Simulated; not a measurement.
# GaS: density of states, PBEsol and LDA

GaS in the hexagonal space group P6₃/mmc, a = 3.585 Å and c = 15.500 Å. The same cell was run with PBEsol and LDA. Each set counts from its own valence-band top. Curves are smoothed (Gaussian, σ = 0.1 eV).

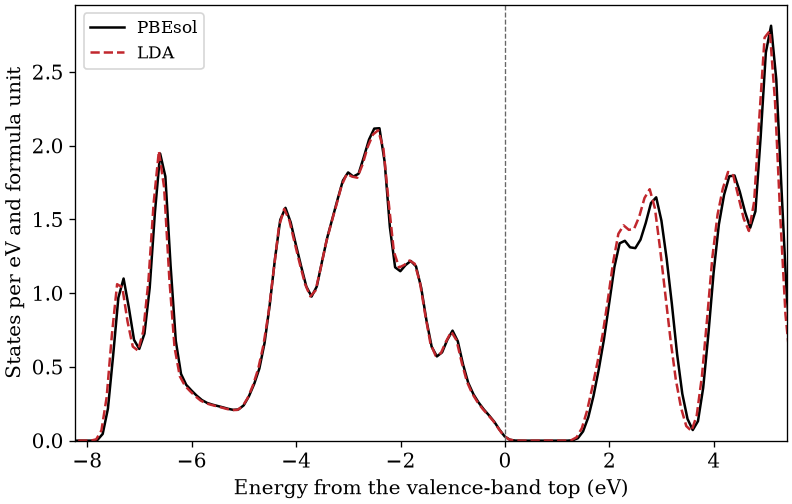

Means are taken over the group of filled bands that holds most of a shell.

| level | gap (eV) | mean energy of filled S 3p (eV) |
| --- | --- | --- |
| PBEsol | 1.46 | −3.40 |
| LDA | 1.40 | −3.40 |

The gap is 0.06 eV wider with PBEsol. The mean energies in the table differ by less than 0.1 eV.

Values given without a source come from calculations.

Run times and hardware (SCF, bands and DOS, GaS, 8 atoms, k-mesh 6×6×2, cutoff 420 eV, dense mesh 12×12×4), all on 4 threads of Intel Xeon at 2.60GHz (Ice Lake), shared host:

| level | wall time |
| --- | --- |
| PBEsol | 13 s |
| LDA | 12 s |
